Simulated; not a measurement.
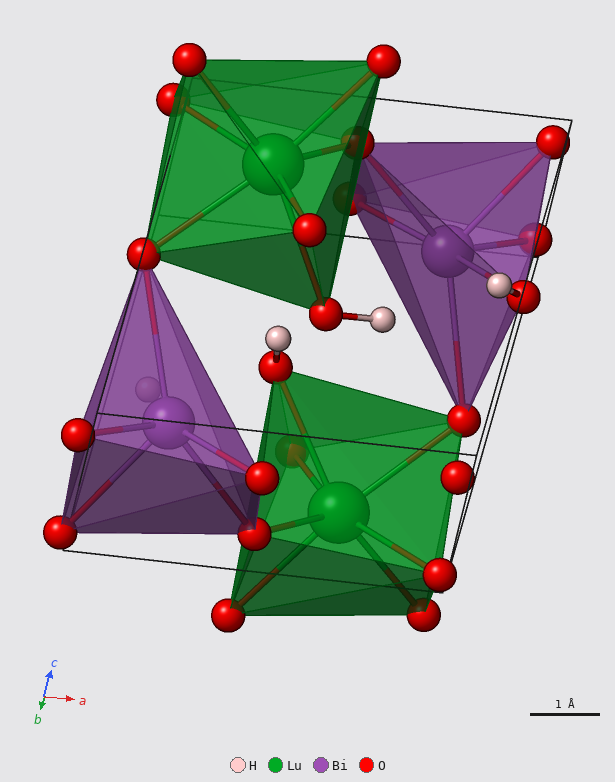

The structure (polyhedral view of the cell of the calculation, seen at an oblique angle; polyhedra are completed across the faces of the cell).

Run report: LuBiH$_{2}$O$_{4}$, single-point calculation

- system: LuBiH$_{2}$O$_{4}$ (16 atoms in the cell)
- method: DFT, PBE, plane waves, PAW, no spin polarisation

The structure derives from a Materials Project entry.

### Input
```yaml
crystal:
  lattice:
    - [4.2663499816, 3.7701929522, 0.0121855535]
    - [4.2911757816, -3.7993650265, 0.1014662547]
    - [1.8712668545, 0.0610468443, -5.8038044013]
  atoms:
    - { symbol: H, position: [0.6572490268, 0.3106296826, 0.4892156324] }
    - { symbol: H, position: [0.1023177481, 0.8510047601, 0.4315766073] }
    - { symbol: H, position: [0.4003317895, 0.638753314, 0.5340851475] }
    - { symbol: H, position: [0.9328656572, 0.1004900332, 0.5403962658] }
    - { symbol: Lu, position: [0.2683507737, 0.058951711, 0.8003167638] }
    - { symbol: Bi, position: [0.7705634357, 0.5680247376, 0.8130023965] }
    - { symbol: Lu, position: [0.6761926061, 0.9923331253, 0.195207642] }
    - { symbol: Bi, position: [0.1836720371, 0.4806638117, 0.1908244611] }
    - { symbol: O, position: [0.4653844684, 0.2692739569, 0.9748523238] }
    - { symbol: O, position: [0.982507122, 0.7843691133, 0.9630184292] }
    - { symbol: O, position: [0.4793973488, 0.7829391322, 0.0207655469] }
    - { symbol: O, position: [0.9640526567, 0.2699968104, 0.0402899274] }
    - { symbol: O, position: [0.5092420395, 0.2590642421, 0.4659594003] }
    - { symbol: O, position: [0.930825649, 0.8330569096, 0.4374280905] }
    - { symbol: O, position: [0.4122509305, 0.8096945793, 0.5202427521] }
    - { symbol: O, position: [1.0014665343, 0.2380972796, 0.5708100646] }
basis:
  ecutwfc: 420
  ecutrho_ratio: 9
kpoints:
  mp_grid: { grid: [4, 4, 4] }
hamiltonian:
  xc: pbe
scf:
  occupations: { method: gaussian, width: 0.02 }
output:
  forces: true
  eigenvalues: true
  stress: true
```

Run on 8 threads of Arm Neoverse V2, 24 GiB of memory available, shared host.

Run as:
```bash
dft run input.yaml --threads 8 --pin off --max-ram 14336MiB --backend cpu --events-out ev --progress --plain --runs-dir out
```

### What the program printed
```
Engine: dft, aarch64-unknown-linux-gnu
Pseudopotentials: kind: paw
Pseudopotential: H, paw, valence charge 1, recommended cutoff 420 eV (normal), H.paw
Pseudopotential: Lu, paw, valence charge 25, recommended cutoff 420 eV (normal), Lu.paw
Pseudopotential: Bi, paw, valence charge 15, recommended cutoff 420 eV (normal), Bi.paw
Pseudopotential: O, paw, valence charge 6, recommended cutoff 420 eV (normal), O.paw
Functional definition: PBE
  parameter kappa = 0.804
  parameter beta = 0.06672455060314922
  exchange = pbe_x(kappa = kappa, mu = beta*pi^2/3)
  correlation = pbe_c(beta = beta)
Crystal: 16 atoms, lattice volume = 188.753 Å³
Basis set: ecut = 420 eV, 3713 PW (Γ), exchange–correlation on 120×120×128 points (8 copies of the dense FFT grid, shifted against one another)
Bands: 82, of which v1, the nominal top of the filled ones, is band 66 counted from 1 (65 counted from 0)
Symmetry: 1 space group operations
Space group: P1 (ITA 1), of the structure as read, at distance tolerance 5.7e-5 Å
k-points: 36 of 64 (time reversal used)
Non-local potential: H, projectors of the file, l = 0: 2, l = 1: 1
Non-local potential: Lu, projectors of the file, l = 0: 3, l = 1: 2, l = 2: 2, l = 3: 3
Non-local potential: Bi, projectors of the file, l = 0: 2, l = 1: 2, l = 2: 2, l = 3: 2
Non-local potential: O, projectors of the file, l = 0: 2, l = 1: 2, l = 2: 1
PAW form: soft (Blöchl's): semilocal exchange-correlation on the pseudo side does not see the compensation charge
PAW one-centre angular grid: H, 110 points (default); XC on 64 Gauss nodes
PAW one-centre angular grid: Lu, 590 points (default); XC on 64 Gauss nodes
PAW one-centre angular grid: Bi, 590 points (default); XC on 64 Gauss nodes
PAW one-centre angular grid: O, 110 points (default); XC on 64 Gauss nodes
Initial density: superposition of atomic densities (neutral atoms: chi_scale 0, normalization atom), corrected by the library's trained network
Initial wavefunctions: pseudopotential atomic-orbital guess
Functional: x = pbe(κ = 0.804, μ = 0.2195149727645171), c = pbe(β = 0.06672455060314922)
SCF iter   1: F=—  HF=-58870.712281 eV  |F-HF|=—  |Δ(HF+E_count)|=         —  Δρ=3.10e-3  dr2=1.12e-2  ethr=1.77e-3  ⟨swp⟩=6.5  Hψ=13396  notcnv=0  defer=55
preconditioner: auto → Resta (q_TF=auto, 2.570 Å⁻¹)  ε∞=4.6  [insulator: Δε(μ)=2.814 eV  Ē_g=16.187 eV  σ=0.020 eV  W_gap=1.00  n_scr=50 (ndim 8)  ℏωp=30.6 eV  f_vac=0.070  D(μ)=0.00/eV (n_scr^D=0)  ε∞_Penn≈4.6]
SCF iter   2: F=—  HF=-58870.705910 eV  |F-HF|=—  |Δ(HF+E_count)|=   6.37e-3  Δρ=1.66e-3  dr2=2.56e-3  ethr=8.45e-6  ⟨swp⟩=3.3  Hψ=8169  notcnv=0  defer=378
SCF iter   3: F=—  HF=-58870.705087 eV  |F-HF|=—  |Δ(HF+E_count)|=   8.23e-4  Δρ=6.51e-4  dr2=8.52e-4  ethr=1.94e-6  ⟨swp⟩=2.0  Hψ=4945  notcnv=0  defer=162
automatic band count: iteration 3 solves 76 bands in place of 82: the levels show a gap, and the empty bands left out lie too high to hold charge; the band table lists the bands solved (type scf.n_extra_bands for more)
SCF iter   4: F=—  HF=-58870.705072 eV  |F-HF|=—  |Δ(HF+E_count)|=   1.47e-5  Δρ=2.22e-4  dr2=9.60e-5  ethr=6.46e-7  ⟨swp⟩=2.0  Hψ=4442  notcnv=0  defer=162
SCF iter   5: F=—  HF=-58870.704883 eV  |F-HF|=—  |Δ(HF+E_count)|=   1.89e-4  Δρ=1.23e-4  dr2=2.90e-5  ethr=7.28e-8  ⟨swp⟩=2.5  Hψ=6041  notcnv=0  defer=162
SCF iter   6: F=—  HF=-58870.704886 eV  |F-HF|=—  |Δ(HF+E_count)|=   2.56e-6  Δρ=5.61e-5  dr2=7.66e-6  ethr=2.20e-8  ⟨swp⟩=2.3  Hψ=5201  notcnv=0  defer=162
SCF iter   7: F=—  HF=-58870.704887 eV  |F-HF|=—  |Δ(HF+E_count)|=   1.05e-6  Δρ=2.98e-5  dr2=1.57e-6  ethr=5.80e-9  ⟨swp⟩=2.1  Hψ=5044  notcnv=0  defer=162
SCF iter   8: F=—  HF=-58870.704887 eV  |F-HF|=—  |Δ(HF+E_count)|=   6.50e-7  Δρ=1.28e-5  dr2=3.01e-7  ethr=1.19e-9  ⟨swp⟩=2.0  Hψ=4913  notcnv=0  defer=162
SCF iter   9: F=—  HF=-58870.704888 eV  |F-HF|=—  |Δ(HF+E_count)|=   3.82e-7  Δρ=7.93e-6  dr2=1.13e-7  ethr=7.58e-11  ⟨swp⟩=14.0  Hψ=17682  notcnv=0
SCF iter  10: F=-58870.704888 eV  HF=-58870.704888 eV  |F-HF|=5.86e-9  |Δ(HF+E_count)|=   3.42e-8  Δρ=2.20e-6  dr2=1.03e-8  ethr=7.58e-11  ⟨swp⟩=6.2  Hψ=13559  notcnv=0
SCF 1 converged in 10 iterations: F = -58870.704888 eV  dr2 = 1.03e-8
  greatest PAW one-centre occupation: 0.998 electrons in one spin orbital (limit 2), on the Lu atom at site 6 (counted from 0), in its partial waves of l = 0
```

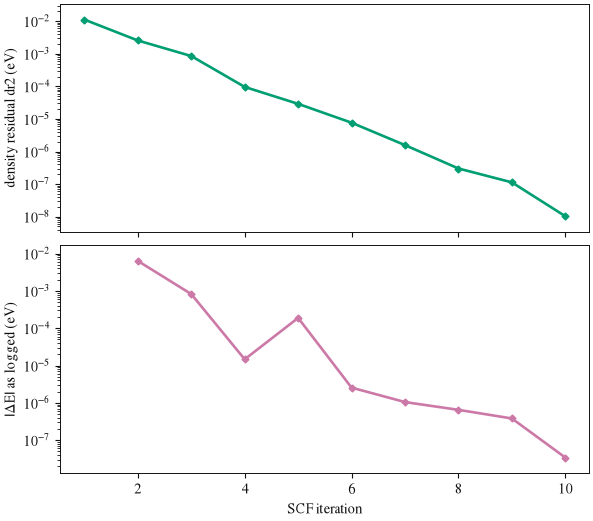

Convergence of the self-consistent field: density residual dr2 and size of the energy change against the SCF iteration. The residual falls at every step.

```
SCF converged after 10 iterations
Free energy (F): -58870.704888 eV
Harris-Foulkes:  -58870.704888 eV  (|F-HF|=5.86e-9)
Internal energy: -58870.704888 eV  (E = F + TS)
E sigma→0 (E₀):  -58870.704888 eV
Fermi energy:    10.357509 eV
--- Per-component energies (eV) ---
  E_band       = -291.986127
  E_kinetic    = 2895.732102
  E_local      = -20948.932053  (includes V_loc(G=0)·N_el)
  E_nonlocal   = 2673.361146
  E_hartree    = 8425.259655
  E_xc         = -1370.156292
  E_vxc        = -1610.477613  (∫ρ·V_xc dr)
  E_paw        = -37339.851814  (= ΣΔE_a)
  E_vpaw       = -152.193350  (= ΣTr[D̂ρ^β])
  E_aug_tail   = 0.000419  (compensation charges beyond the density's cutoff)
  E_ewald      = -13206.118051
  E_smearing   = -0.000000  (= −TS)
  E_closure    = 0.000000  (closes the sum)
  Σ components = -58870.704888   (vs F -58870.704888, Δ=0.00e0)
--- Forces (eV/Å), atoms counted from 1 ---
  atom   1  H     -0.00568352    -0.00281120    -0.00179664
  atom   2  H     -0.00210602    -0.00180384    -0.00124605
  atom   3  H      0.00360769    -0.00368367     0.00995319
  atom   4  H      0.00777941    -0.00072178     0.00052857
  atom   5  Lu    -0.00012957    -0.01449475     0.00543640
  atom   6  Bi    -0.00293264     0.01140107     0.00021185
  atom   7  Lu     0.00830562     0.00078847    -0.00327402
  atom   8  Bi    -0.00606295     0.00241956    -0.00618375
  atom   9  O      0.00067581     0.00228266     0.00393525
  atom  10  O     -0.00592157    -0.00128174     0.00131949
  atom  11  O      0.00297105     0.00461281     0.00115112
  atom  12  O      0.00119247    -0.00363665     0.00169421
  atom  13  O      0.00441818    -0.00031462    -0.00026538
  atom  14  O     -0.00696309     0.00298102     0.00240302
  atom  15  O     -0.00563052     0.00727252    -0.00997245
  atom  16  O      0.00650041    -0.00301789    -0.00393735
  max |Σ_I F_I| component: 4.25e-5 eV/Å
--- Stress (GPa, compression-positive) ---
       -0.046043       0.006638       0.000820
        0.006638       0.007196      -0.010389
        0.000820      -0.010389      -0.048625
  P = ⅓ Tr σ = -0.0292 GPa (-0.292 kbar)
--- Band table (eV; the first three rows and the last of 36) ---
  k-point 0: bands = ["-44.9660", "-44.9516", "-15.8869", "-15.8683", "-15.8499", "-15.7268", "-15.6807", "-15.6595", "-13.0983", "-13.0701", "-13.0446", "-12.9741", "-12.9647", "-12.9498", "-12.9350", "-12.9329", "-12.9261", "-12.9079", "-9.9061", "-9.1749", "-9.1427", "-8.6720", "-8.4057", "-7.4410", "-7.4030", "-7.1196", "-0.8884", "-0.0841", "2.5160", "2.8707", "2.8850", "3.7554", "4.4503", "4.5731", "5.2107", "5.6563", "5.7231", "6.1213", "6.1869", "6.2012", "6.2114", "6.2529", "6.2645", "6.3269", "6.3430", "6.3569", "6.3774", "6.4011", "6.4177", "6.4465", "6.4818", "6.5831", "6.6924", "6.8927", "6.9726", "7.0965", "7.3920", "7.4731", "7.5323", "7.5817", "7.6854", "7.7230", "7.8121", "7.9691", "8.0200", "8.0491", "12.6027", "13.0165", "13.0804", "13.6436", "13.8366", "13.8717", "14.9678", "15.1038", "15.2746", "15.5323"]
  k-point 1: bands = ["-44.9658", "-44.9518", "-15.8686", "-15.8616", "-15.8361", "-15.7428", "-15.7016", "-15.6658", "-13.0943", "-13.0706", "-13.0375", "-12.9787", "-12.9679", "-12.9527", "-12.9384", "-12.9330", "-12.9231", "-12.9077", "-9.8394", "-9.1762", "-9.1424", "-8.6928", "-8.4671", "-7.4479", "-7.4001", "-7.1206", "-0.8358", "-0.0265", "2.5344", "2.8495", "2.8901", "3.7943", "4.4735", "4.6824", "5.1706", "5.4643", "5.8035", "6.0781", "6.1537", "6.1701", "6.2072", "6.2651", "6.2738", "6.2972", "6.3336", "6.3583", "6.3774", "6.3922", "6.4105", "6.4311", "6.4597", "6.4888", "6.5894", "6.7987", "6.9264", "7.0346", "7.2303", "7.3405", "7.5052", "7.6645", "7.7352", "7.8287", "7.9274", "7.9788", "8.0735", "8.3302", "12.7770", "12.8684", "13.0570", "13.5034", "13.9063", "14.1675", "14.8550", "15.1125", "15.4939", "15.7826"]
  k-point 2: bands = ["-44.9656", "-44.9520", "-15.8665", "-15.8334", "-15.8021", "-15.7709", "-15.7409", "-15.6671", "-13.0896", "-13.0715", "-13.0281", "-12.9830", "-12.9771", "-12.9546", "-12.9370", "-12.9309", "-12.9248", "-12.9075", "-9.7637", "-9.1775", "-9.1405", "-8.7371", "-8.5148", "-7.4549", "-7.3974", "-7.1217", "-0.7835", "0.0358", "2.5584", "2.8059", "2.8934", "3.8414", "4.5030", "4.9020", "5.1348", "5.2318", "5.8837", "5.9219", "6.0644", "6.1471", "6.1953", "6.2597", "6.2811", "6.2986", "6.3155", "6.3459", "6.3601", "6.3989", "6.4114", "6.4258", "6.4549", "6.5276", "6.6067", "6.7218", "6.7677", "6.9564", "7.0529", "7.2689", "7.4786", "7.6685", "7.7890", "7.8563", "7.9538", "7.9882", "8.2929", "8.6142", "12.5387", "12.8178", "13.3735", "13.4643", "13.9989", "14.3737", "14.7349", "14.9694", "15.6867", "15.8045"]
  k-point 35: bands = ["-44.9652", "-44.9524", "-15.8930", "-15.8700", "-15.8034", "-15.7802", "-15.6777", "-15.6538", "-13.0762", "-13.0666", "-13.0229", "-13.0190", "-12.9670", "-12.9558", "-12.9408", "-12.9360", "-12.9274", "-12.9093", "-9.5484", "-9.2361", "-9.1502", "-8.9012", "-8.0565", "-7.8264", "-7.3949", "-7.3758", "-0.2898", "-0.0978", "2.8127", "3.0987", "3.3962", "3.6313", "4.9835", "5.1426", "5.2307", "5.4740", "5.7399", "5.8050", "5.9515", "6.0796", "6.1722", "6.2039", "6.2527", "6.2746", "6.2860", "6.3104", "6.3586", "6.3668", "6.3985", "6.4212", "6.4417", "6.5237", "6.5681", "6.6664", "6.6827", "6.8549", "6.8651", "6.9235", "6.9910", "7.1546", "7.2052", "7.2656", "7.3816", "7.5651", "8.7312", "8.8881", "12.7085", "13.1319", "13.6632", "13.9732", "14.6115", "14.6854", "15.1825", "15.2651", "15.4628", "15.5908"]
```

### Summary

- outcome: converged
- electrons treated: 132
- free energy: −58870.7049 eV
- Fermi energy: 10.358 eV
- gap on the k-point mesh: 2.82 eV
- largest force (length of the vector): 0.015 eV/Å
- wall time: 8.5 s (CPU time 65 s)
- peak memory: 1.3 GiB

### Notes

Settings chosen away from the usual ones: basis.ecutrho_ratio set to 9. Spin–orbit coupling is left out, which matters for Bi.
